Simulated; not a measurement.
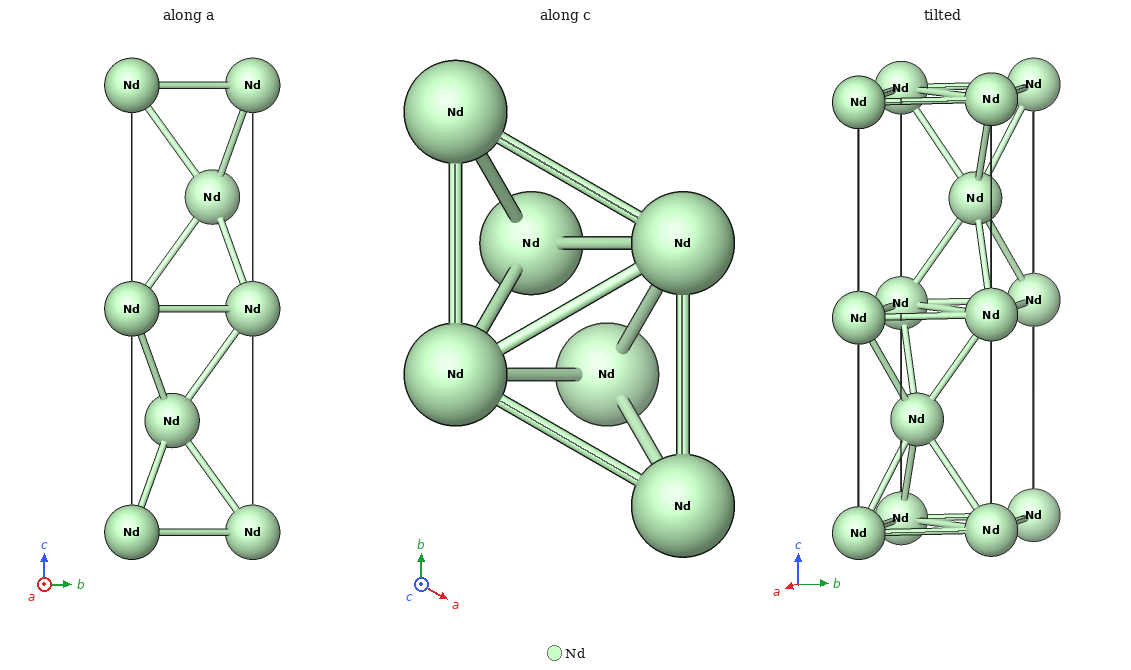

This ball-and-stick model is shown along the a axis, along the c axis and slightly off an axis. The parallelepiped is the conventional unit cell.

Edges and angles: a = 3.738 Å, b = 3.738 Å, c = 11.978 Å, α = 90.00°, β = 90.00°, γ = 120.00°.

**How many atoms does the cell contain?**

4 (neodymium), counting shared atoms by their share.

**Give the space group.**

P6_3/mmc (No. 194), with Nd on 2a and Nd on 2d.

**Which textbook structure type do you recognise?**

Double hexagonal close-packed (α-La type).

**What kind of network do the bonds form?**

The bonds build a three-dimensional framework.

Provenance: a structure as deposited in the Crystallography Open Database. Earlier steps of the study may have refined or changed the cell and positions. The program was used for an electronic-structure calculation on it.

Time and hardware: the PBE equation of state behind this (4 atoms in its input) needed 9 min on 4 threads (processor not recorded). The program was a development build.
